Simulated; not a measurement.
# BSiH₃ (triplet): PBE, r2SCAN, PBE0, B3LYP, r2SCANh over a scan of the distance B1–H4 along a hydrogen transfer, cc-pVTZ

Aim: run BSiH₃ (triplet) with these functionals over a scan of the distance B1–H4 along a hydrogen transfer, and hold them against the top wave-function level at the same points.

Computed with an electronic-structure code, Gaussian basis. Level: cc-pVTZ, all electrons in the functionals.

Plan: PBE, r2SCAN, PBE0, B3LYP, r2SCANh, at 1.194 Å; 1.306 Å; 1.532 Å; 1.757 Å; 1.983 Å.

1 further run of the same task is left out (for a known fault of the program).

### Step 1. What is computed

The geometry derives from fragments relaxed apart (PBE0/def2-TZVP) and kept rigid, so it is no stationary point. A hydrogen atom is moved between rigid fragments.

5 atoms, charge 0, spin multiplicity 3.

Atoms are counted from 1 here; the program's logs count them from 0.

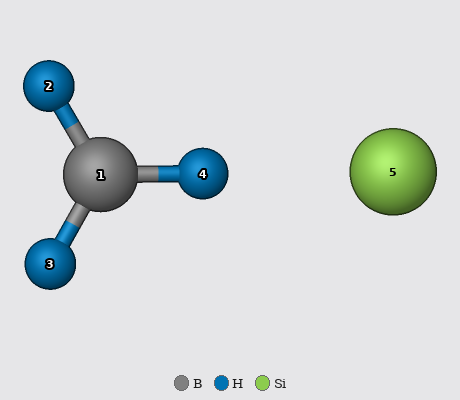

The geometry (boron grey, hydrogen blue, silicon green); atoms are numbered from 1 in the order of the file.

No dispersion term is added. B3LYP takes the VWN-RPA correlation.

The geometry shown and the zero of energy belong to the point 1.194 Å. The yardstick, UCCSDT(Q), and other wave-function levels (R restricted, U unrestricted, valence and pair active spaces) come from earlier runs.

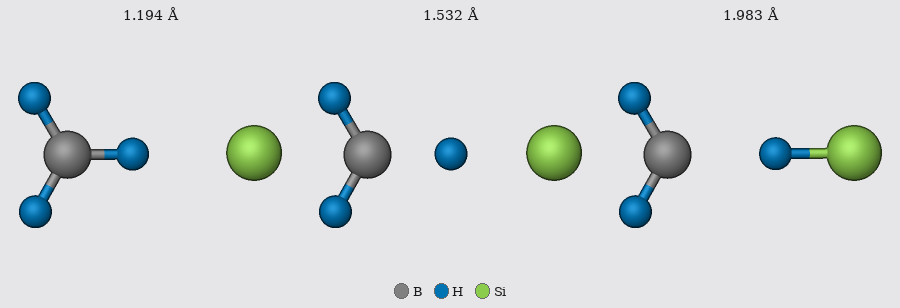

Three points of the scan; sticks are drawn by distance.

### Step 2. PBE, 1.194 Å

Contents of in.yaml:

```yaml
crystal:
  periodic: [false, false, false]
  atoms:
    - {symbol: B, position_ang: [-2.293319, 0.000000, 0.000000]}
    - {symbol: H, position_ang: [-2.890052, 1.033571, 0.000000]}
    - {symbol: H, position_ang: [-2.890052, -1.033571, 0.000000]}
    - {symbol: H, position_ang: [-1.099854, 0.000000, 0.000000]}
    - {symbol: Si, position_ang: [1.129681, 0.000000, 0.000000]}
basis:
  gaussian: {orbitals: cc-pVTZ}
magnetization: {spin_polarized: true, initial_magnetization: 2}
hamiltonian: {xc: {name: PBE}}
output: {orbitals: {seedname: orbitals}}
```

Launch:

```sh
dft run in.yaml --threads 2 --pin off --events-out ev --progress --plain --max-ram 24576MiB --backend cuda --devices 0, --max-vram 18GiB
```

What it wrote, shortened:

```text
Functional definition: PBE
  name "PBE"
  cite "Perdew, Burke & Ernzerhof, Phys. Rev. Lett. 77, 3865 (1996) doi:10.1103/PhysRevLett.77.3865"
  parent pbe
[...]
667 factors; their error is unknown
[...]
mean field -8593.07067680 eV, -315.7895227800 hartree, gradient 1.4e-5 eV, S^2 2.004570; 13 other end points of the search recorded, 0 dependent functions left out
reference -8593.07071468 eV, -315.7895241718 hartree; 12, 10 occupied and 94, 96 virtual orbitals, 667 factors
Total energy: -8593.07071468 eV, -315.7895241718 hartree
```

It took 18 s on 1 × H100 (card shared with other runs) with 2 threads of AMD EPYC 7R13, shared host; peak host memory 0.76 GiB.

From the report: ⟨S²⟩ of the determinant 2.005 (pure triplet: 2.00).

### Step 3. PBE, 1.306 Å

Contents of in.yaml:

```yaml
crystal:
  periodic: [false, false, false]
  atoms:
    - {symbol: B, position_ang: [-2.296025, 0.000000, 0.000000]}
    - {symbol: H, position_ang: [-2.892758, 1.033571, 0.000000]}
    - {symbol: H, position_ang: [-2.892758, -1.033571, 0.000000]}
    - {symbol: H, position_ang: [-0.990025, 0.000000, 0.000000]}
    - {symbol: Si, position_ang: [1.126975, 0.000000, 0.000000]}
basis:
  gaussian: {orbitals: cc-pVTZ}
magnetization: {spin_polarized: true, initial_magnetization: 2}
hamiltonian: {xc: {name: PBE}}
output: {orbitals: {seedname: orbitals}}
```

Launched as before.

What it wrote, shortened:

```text
Functional definition: PBE
  name "PBE"
  cite "Perdew, Burke & Ernzerhof, Phys. Rev. Lett. 77, 3865 (1996) doi:10.1103/PhysRevLett.77.3865"
  parent pbe
[...]
667 factors; their error is unknown
[...]
mean field -8593.05012235 eV, -315.7887674177 hartree, gradient 2.9e-5 eV, S^2 2.004882; 11 other end points of the search recorded, 0 dependent functions left out
reference -8593.05016039 eV, -315.7887688157 hartree; 12, 10 occupied and 94, 96 virtual orbitals, 667 factors
Total energy: -8593.05016039 eV, -315.7887688157 hartree
```

It took 18 s on 1 × H100 (card shared with other runs) with 2 threads of AMD EPYC 7R13, shared host; peak host memory 0.77 GiB.

From the report: ⟨S²⟩ of the determinant 2.005 (pure triplet: 2.00).

From 1.194 Å: +0.5 kcal/mol.

### Step 4. PBE, 1.532 Å

Contents of in.yaml:

```yaml
crystal:
  periodic: [false, false, false]
  atoms:
    - {symbol: B, position_ang: [-2.301459, 0.000000, 0.000000]}
    - {symbol: H, position_ang: [-2.898192, 1.033571, 0.000000]}
    - {symbol: H, position_ang: [-2.898192, -1.033571, 0.000000]}
    - {symbol: H, position_ang: [-0.769459, 0.000000, 0.000000]}
    - {symbol: Si, position_ang: [1.121541, 0.000000, 0.000000]}
basis:
  gaussian: {orbitals: cc-pVTZ}
magnetization: {spin_polarized: true, initial_magnetization: 2}
hamiltonian: {xc: {name: PBE}}
output: {orbitals: {seedname: orbitals}}
```

The command is unchanged.

What it wrote, shortened:

```text
Functional definition: PBE
  name "PBE"
  cite "Perdew, Burke & Ernzerhof, Phys. Rev. Lett. 77, 3865 (1996) doi:10.1103/PhysRevLett.77.3865"
  parent pbe
[...]
667 factors; their error is unknown
[...]
mean field -8592.64037590 eV, -315.7737095135 hartree, gradient 8.7e-6 eV, S^2 2.005587; 14 other end points of the search recorded, 0 dependent functions left out
reference -8592.64041452 eV, -315.7737109327 hartree; 12, 10 occupied and 94, 96 virtual orbitals, 667 factors
Total energy: -8592.64041452 eV, -315.7737109327 hartree
```

Wall time 16 s (1 × H100 (card shared with other runs) with 2 threads of AMD EPYC 7R13, shared host); peak host memory 0.76 GiB.

From the report: ⟨S²⟩ of the determinant 2.006 (pure triplet: 2.00).

From 1.194 Å: +9.9 kcal/mol.

### Step 5. PBE, 1.757 Å

Contents of in.yaml:

```yaml
crystal:
  periodic: [false, false, false]
  atoms:
    - {symbol: B, position_ang: [-2.306869, 0.000000, 0.000000]}
    - {symbol: H, position_ang: [-2.903602, 1.033571, 0.000000]}
    - {symbol: H, position_ang: [-2.903602, -1.033571, 0.000000]}
    - {symbol: H, position_ang: [-0.549869, 0.000000, 0.000000]}
    - {symbol: Si, position_ang: [1.116131, 0.000000, 0.000000]}
basis:
  gaussian: {orbitals: cc-pVTZ}
magnetization: {spin_polarized: true, initial_magnetization: 2}
hamiltonian: {xc: {name: PBE}}
output: {orbitals: {seedname: orbitals}}
```

The command is unchanged.

What it wrote, shortened:

```text
Functional definition: PBE
  name "PBE"
  cite "Perdew, Burke & Ernzerhof, Phys. Rev. Lett. 77, 3865 (1996) doi:10.1103/PhysRevLett.77.3865"
  parent pbe
[...]
667 factors; their error is unknown
[...]
mean field -8592.07981022 eV, -315.7531091046 hartree, gradient 9.4e-6 eV, S^2 2.006283; 15 other end points of the search recorded, 0 dependent functions left out
reference -8592.07984846 eV, -315.7531105099 hartree; 12, 10 occupied and 94, 96 virtual orbitals, 667 factors
Total energy: -8592.07984846 eV, -315.7531105099 hartree
```

Wall time 30 s (1 × H100 (card shared with other runs) with 2 threads of AMD EPYC 7R13, shared host); peak host memory 0.76 GiB.

From the report: ⟨S²⟩ of the determinant 2.006 (pure triplet: 2.00).

From 1.194 Å: +22.8 kcal/mol.

### Step 6. PBE, 1.983 Å

Contents of in.yaml:

```yaml
crystal:
  periodic: [false, false, false]
  atoms:
    - {symbol: B, position_ang: [-2.312303, 0.000000, 0.000000]}
    - {symbol: H, position_ang: [-2.909036, 1.033571, 0.000000]}
    - {symbol: H, position_ang: [-2.909036, -1.033571, 0.000000]}
    - {symbol: H, position_ang: [-0.329303, 0.000000, 0.000000]}
    - {symbol: Si, position_ang: [1.110697, 0.000000, 0.000000]}
basis:
  gaussian: {orbitals: cc-pVTZ}
magnetization: {spin_polarized: true, initial_magnetization: 2}
hamiltonian: {xc: {name: PBE}}
output: {orbitals: {seedname: orbitals}}
```

Same command.

What it wrote, shortened:

```text
Functional definition: PBE
  name "PBE"
  cite "Perdew, Burke & Ernzerhof, Phys. Rev. Lett. 77, 3865 (1996) doi:10.1103/PhysRevLett.77.3865"
  parent pbe
[...]
667 factors; their error is unknown
[...]
mean field -8591.29220501 eV, -315.7241651472 hartree, gradient 1.4e-6 eV, S^2 2.007007; 15 other end points of the search recorded, 0 dependent functions left out
reference -8591.29224235 eV, -315.7241665193 hartree; 12, 10 occupied and 94, 96 virtual orbitals, 667 factors
Total energy: -8591.29224235 eV, -315.7241665193 hartree
```

Run time: 27 s. Hardware: 1 × H100 (card shared with other runs) with 2 threads of AMD EPYC 7R13, shared host; peak host memory 0.76 GiB.

From the report: ⟨S²⟩ of the determinant 2.007 (pure triplet: 2.00).

From 1.194 Å: +41.0 kcal/mol.

### Step 7. r2SCAN, 1.194 Å

Contents of in.yaml:

```yaml
crystal:
  periodic: [false, false, false]
  atoms:
    - {symbol: B, position_ang: [-2.293319, 0.000000, 0.000000]}
    - {symbol: H, position_ang: [-2.890052, 1.033571, 0.000000]}
    - {symbol: H, position_ang: [-2.890052, -1.033571, 0.000000]}
    - {symbol: H, position_ang: [-1.099854, 0.000000, 0.000000]}
    - {symbol: Si, position_ang: [1.129681, 0.000000, 0.000000]}
basis:
  gaussian: {orbitals: cc-pVTZ}
magnetization: {spin_polarized: true, initial_magnetization: 2}
hamiltonian: {xc: {name: r2SCAN}}
```

Launched as before.

What it wrote, shortened:

```text
Functional definition: r2SCAN
  name "r2SCAN"
  cite "Furness, Kaplan, Ning, Perdew & Sun, J. Phys. Chem. Lett. 11, 8208 (2020) doi:10.1021/acs.jpclett.0c02405"
  cite "Furness, Kaplan, Ning, Perdew & Sun, J. Phys. Chem. Lett. 11, 9248 (2020) doi:10.1021/acs.jpclett.0c03077"
  parent r2scan
[...]
667 factors; their error is unknown
[...]
mean field -8597.17572403 eV, -315.9403804832 hartree, gradient 1.8e-5 eV, S^2 2.010516; 11 other end points of the search recorded, 0 dependent functions left out
reference -8597.17573718 eV, -315.9403809662 hartree; 12, 10 occupied and 94, 96 virtual orbitals, 667 factors
Total energy: -8597.17573718 eV, -315.9403809662 hartree
```

It took 19 s on 1 × H100 (card shared with other runs) with 2 threads of AMD EPYC 7R13, shared host; peak host memory 0.77 GiB.

From the report: ⟨S²⟩ of the determinant 2.011 (pure triplet: 2.00).

### Step 8. r2SCAN, 1.306 Å

Contents of in.yaml:

```yaml
crystal:
  periodic: [false, false, false]
  atoms:
    - {symbol: B, position_ang: [-2.296025, 0.000000, 0.000000]}
    - {symbol: H, position_ang: [-2.892758, 1.033571, 0.000000]}
    - {symbol: H, position_ang: [-2.892758, -1.033571, 0.000000]}
    - {symbol: H, position_ang: [-0.990025, 0.000000, 0.000000]}
    - {symbol: Si, position_ang: [1.126975, 0.000000, 0.000000]}
basis:
  gaussian: {orbitals: cc-pVTZ}
magnetization: {spin_polarized: true, initial_magnetization: 2}
hamiltonian: {xc: {name: r2SCAN}}
output: {forces: true}
```

The command is unchanged.

What it wrote:

```text
Functional definition: r2SCAN
  name "r2SCAN"
  cite "Furness, Kaplan, Ning, Perdew & Sun, J. Phys. Chem. Lett. 11, 8208 (2020) doi:10.1021/acs.jpclett.0c02405"
  cite "Furness, Kaplan, Ning, Perdew & Sun, J. Phys. Chem. Lett. 11, 9248 (2020) doi:10.1021/acs.jpclett.0c03077"
  parent r2scan
  parameter k0 = 0.174
  parameter k1 = 0.065
  parameter a1 = 4.9479
  exchange = r2scan_x(k0 = k0, k1 = k1, a1 = a1)
  correlation = r2scan_c
667 factors; their error is unknown
mean field evaluation 1: about -8585.8634 eV, gradient 2.9e1 eV
mean field evaluation 2: about -8455.2231 eV, gradient 8.6e1 eV
mean field evaluation 4: about -8596.7587 eV, gradient 5.7e0 eV
mean field evaluation 8: about -8597.1586 eV, gradient 8.8e-2 eV
mean field evaluation 16: about -8597.1265 eV, gradient 7.2e-4 eV
mean field evaluation 32: about -8596.4978 eV, gradient 5.4e-3 eV
mean field evaluation 64: about -8596.4444 eV, gradient 2.2e-3 eV
mean field evaluation 96: about -8596.1946 eV, gradient 4.2e0 eV
mean field -8597.12650503 eV, -315.9385717180 hartree, gradient 2.2e-5 eV, S^2 2.011220; 13 other end points of the search recorded, 0 dependent functions left out
the calculation of the forces begins
reference -8597.12651820 eV, -315.9385722021 hartree; 12, 10 occupied and 94, 96 virtual orbitals, 667 factors
Total energy: -8597.12651820 eV, -315.9385722021 hartree
Atom 0 at    -2.296025     0.000000     0.000000 Å, force     1.068126    -0.000000     0.000000 eV/Å
Atom 1 at    -2.892758     1.033571     0.000000 Å, force     0.324410     0.007860    -0.000000 eV/Å
Atom 2 at    -2.892758    -1.033571     0.000000 Å, force     0.324410    -0.007860    -0.000000 eV/Å
Atom 3 at    -0.990025     0.000000     0.000000 Å, force    -1.251259    -0.000000     0.000000 eV/Å
Atom 4 at     1.126975     0.000000     0.000000 Å, force    -0.465688     0.000000    -0.000000 eV/Å
Dipole moment:    -0.261505     0.000000    -0.000000 e Å
```

Run time: 18 s. Hardware: 1 × H100 (card shared with other runs) with 2 threads of AMD EPYC 7R13, shared host; peak host memory 0.78 GiB.

From the report: ⟨S²⟩ of the determinant 2.011 (pure triplet: 2.00).

From 1.194 Å: +1.1 kcal/mol.

### Step 9. r2SCAN, 1.532 Å

Contents of in.yaml:

```yaml
crystal:
  periodic: [false, false, false]
  atoms:
    - {symbol: B, position_ang: [-2.301459, 0.000000, 0.000000]}
    - {symbol: H, position_ang: [-2.898192, 1.033571, 0.000000]}
    - {symbol: H, position_ang: [-2.898192, -1.033571, 0.000000]}
    - {symbol: H, position_ang: [-0.769459, 0.000000, 0.000000]}
    - {symbol: Si, position_ang: [1.121541, 0.000000, 0.000000]}
basis:
  gaussian: {orbitals: cc-pVTZ}
magnetization: {spin_polarized: true, initial_magnetization: 2}
hamiltonian: {xc: {name: r2SCAN}}
output: {forces: true}
```

The command is unchanged.

What it wrote:

```text
Functional definition: r2SCAN
  name "r2SCAN"
  cite "Furness, Kaplan, Ning, Perdew & Sun, J. Phys. Chem. Lett. 11, 8208 (2020) doi:10.1021/acs.jpclett.0c02405"
  cite "Furness, Kaplan, Ning, Perdew & Sun, J. Phys. Chem. Lett. 11, 9248 (2020) doi:10.1021/acs.jpclett.0c03077"
  parent r2scan
  parameter k0 = 0.174
  parameter k1 = 0.065
  parameter a1 = 4.9479
  exchange = r2scan_x(k0 = k0, k1 = k1, a1 = a1)
  correlation = r2scan_c
667 factors; their error is unknown
mean field evaluation 1: about -8584.7647 eV, gradient 3.0e1 eV
mean field evaluation 2: about -8453.4348 eV, gradient 8.5e1 eV
mean field evaluation 4: about -8596.1630 eV, gradient 6.5e0 eV
mean field evaluation 8: about -8596.6830 eV, gradient 1.3e-1 eV
mean field evaluation 16: about -8596.6518 eV, gradient 1.7e-3 eV
mean field evaluation 32: about -8595.9656 eV, gradient 2.3e-1 eV
mean field evaluation 64: about -8595.9340 eV, gradient 2.2e-3 eV
mean field evaluation 96: about -8596.5912 eV, gradient 1.0e0 eV
mean field evaluation 128: about -8595.4259 eV, gradient 3.7e0 eV
mean field -8596.65184523 eV, -315.9211282925 hartree, gradient 1.6e-5 eV, S^2 2.012362; 13 other end points of the search recorded, 0 dependent functions left out
the calculation of the forces begins
reference -8596.65185849 eV, -315.9211287794 hartree; 12, 10 occupied and 94, 96 virtual orbitals, 667 factors
Total energy: -8596.65185849 eV, -315.9211287794 hartree
Atom 0 at    -2.301459     0.000000     0.000000 Å, force     2.041941    -0.000000     0.000000 eV/Å
Atom 1 at    -2.898192     1.033571     0.000000 Å, force     0.554578     0.096622    -0.000000 eV/Å
Atom 2 at    -2.898192    -1.033571     0.000000 Å, force     0.554578    -0.096622    -0.000000 eV/Å
Atom 3 at    -0.769459     0.000000     0.000000 Å, force    -2.603072     0.000000     0.000000 eV/Å
Atom 4 at     1.121541     0.000000     0.000000 Å, force    -0.548025     0.000000    -0.000000 eV/Å
Dipole moment:    -0.384653     0.000000     0.000000 e Å
```

Wall time 18 s (1 × H100 (card shared with other runs) with 2 threads of AMD EPYC 7R13, shared host); peak host memory 0.78 GiB.

From the report: ⟨S²⟩ of the determinant 2.012 (pure triplet: 2.00).

From 1.194 Å: +12.1 kcal/mol.

### Step 10. r2SCAN, 1.757 Å

Contents of in.yaml:

```yaml
crystal:
  periodic: [false, false, false]
  atoms:
    - {symbol: B, position_ang: [-2.306869, 0.000000, 0.000000]}
    - {symbol: H, position_ang: [-2.903602, 1.033571, 0.000000]}
    - {symbol: H, position_ang: [-2.903602, -1.033571, 0.000000]}
    - {symbol: H, position_ang: [-0.549869, 0.000000, 0.000000]}
    - {symbol: Si, position_ang: [1.116131, 0.000000, 0.000000]}
basis:
  gaussian: {orbitals: cc-pVTZ}
magnetization: {spin_polarized: true, initial_magnetization: 2}
hamiltonian: {xc: {name: r2SCAN}}
```

The command is unchanged.

What it wrote, shortened:

```text
Functional definition: r2SCAN
  name "r2SCAN"
  cite "Furness, Kaplan, Ning, Perdew & Sun, J. Phys. Chem. Lett. 11, 8208 (2020) doi:10.1021/acs.jpclett.0c02405"
  cite "Furness, Kaplan, Ning, Perdew & Sun, J. Phys. Chem. Lett. 11, 9248 (2020) doi:10.1021/acs.jpclett.0c03077"
  parent r2scan
[...]
667 factors; their error is unknown
[...]
mean field -8596.03080249 eV, -315.8983053926 hartree, gradient 8.8e-6 eV, S^2 2.013162; 16 other end points of the search recorded, 0 dependent functions left out
reference -8596.03081572 eV, -315.8983058786 hartree; 12, 10 occupied and 94, 96 virtual orbitals, 667 factors
Total energy: -8596.03081572 eV, -315.8983058786 hartree
```

It took 19 s on 1 × H100 (card shared with other runs) with 2 threads of AMD EPYC 7R13, shared host; peak host memory 0.79 GiB.

From the report: ⟨S²⟩ of the determinant 2.013 (pure triplet: 2.00).

From 1.194 Å: +26.4 kcal/mol.

### Step 11. r2SCAN, 1.983 Å

Contents of in.yaml:

```yaml
crystal:
  periodic: [false, false, false]
  atoms:
    - {symbol: B, position_ang: [-2.312303, 0.000000, 0.000000]}
    - {symbol: H, position_ang: [-2.909036, 1.033571, 0.000000]}
    - {symbol: H, position_ang: [-2.909036, -1.033571, 0.000000]}
    - {symbol: H, position_ang: [-0.329303, 0.000000, 0.000000]}
    - {symbol: Si, position_ang: [1.110697, 0.000000, 0.000000]}
basis:
  gaussian: {orbitals: cc-pVTZ}
magnetization: {spin_polarized: true, initial_magnetization: 2}
hamiltonian: {xc: {name: r2SCAN}}
output: {forces: true}
```

The command is unchanged.

What it wrote:

```text
Functional definition: r2SCAN
  name "r2SCAN"
  cite "Furness, Kaplan, Ning, Perdew & Sun, J. Phys. Chem. Lett. 11, 8208 (2020) doi:10.1021/acs.jpclett.0c02405"
  cite "Furness, Kaplan, Ning, Perdew & Sun, J. Phys. Chem. Lett. 11, 9248 (2020) doi:10.1021/acs.jpclett.0c03077"
  parent r2scan
  parameter k0 = 0.174
  parameter k1 = 0.065
  parameter a1 = 4.9479
  exchange = r2scan_x(k0 = k0, k1 = k1, a1 = a1)
  correlation = r2scan_c
667 factors; their error is unknown
mean field evaluation 1: about -8584.9741 eV, gradient 2.9e1 eV
mean field evaluation 2: about -8455.2444 eV, gradient 7.7e1 eV
mean field evaluation 4: about -8594.1814 eV, gradient 8.5e0 eV
mean field evaluation 8: about -8595.2735 eV, gradient 3.7e-1 eV
mean field evaluation 16: about -8595.2441 eV, gradient 1.0e-3 eV
mean field evaluation 32: about -8595.2800 eV, gradient 5.3e-5 eV
mean field evaluation 64: about -8595.2450 eV, gradient 1.4e-1 eV
mean field evaluation 96: about -8595.2441 eV, gradient 9.8e-7 eV
mean field evaluation 128: about -8595.1811 eV, gradient 1.4e-3 eV
mean field evaluation 160: about -8595.2864 eV, gradient 2.4e-6 eV
mean field evaluation 192: about -8595.2792 eV, gradient 8.0e-2 eV
mean field evaluation 224: about -8595.2864 eV, gradient 1.9e-6 eV
mean field -8595.28636777 eV, -315.8709479212 hartree, gradient 1.9e-6 eV, S^2 2.109029; 18 other end points of the search recorded, 0 dependent functions left out
the calculation of the forces begins
reference -8595.28638148 eV, -315.8709484252 hartree; 12, 10 occupied and 94, 96 virtual orbitals, 667 factors
WARN: the results are in doubt because the forces break the atoms' symmetry
Total energy: -8595.28638148 eV, -315.8709484252 hartree
Atom 0 at    -2.312303     0.000000     0.000000 Å, force    -0.316578     0.449647    -0.000000 eV/Å
Atom 1 at    -2.909036     1.033571     0.000000 Å, force     0.254032     0.127111     0.000000 eV/Å
Atom 2 at    -2.909036    -1.033571     0.000000 Å, force     0.420261    -0.220332     0.000000 eV/Å
Atom 3 at    -0.329303     0.000000     0.000000 Å, force    -2.830300    -0.689312     0.000000 eV/Å
Atom 4 at     1.110697     0.000000     0.000000 Å, force     2.472585     0.332886    -0.000000 eV/Å
Dipole moment:    -0.245090    -0.070263    -0.000000 e Å
In doubt: the forces break the atoms' symmetry
```

Wall time 20 s (1 × H100 (card shared with other runs) with 2 threads of AMD EPYC 7R13, shared host); peak host memory 0.79 GiB.

From the report: ⟨S²⟩ of the determinant 2.109 (pure triplet: 2.00). The program marks this result as in doubt; its last lines say why.

From 1.194 Å: +43.6 kcal/mol.

[end of part 1 of 3]
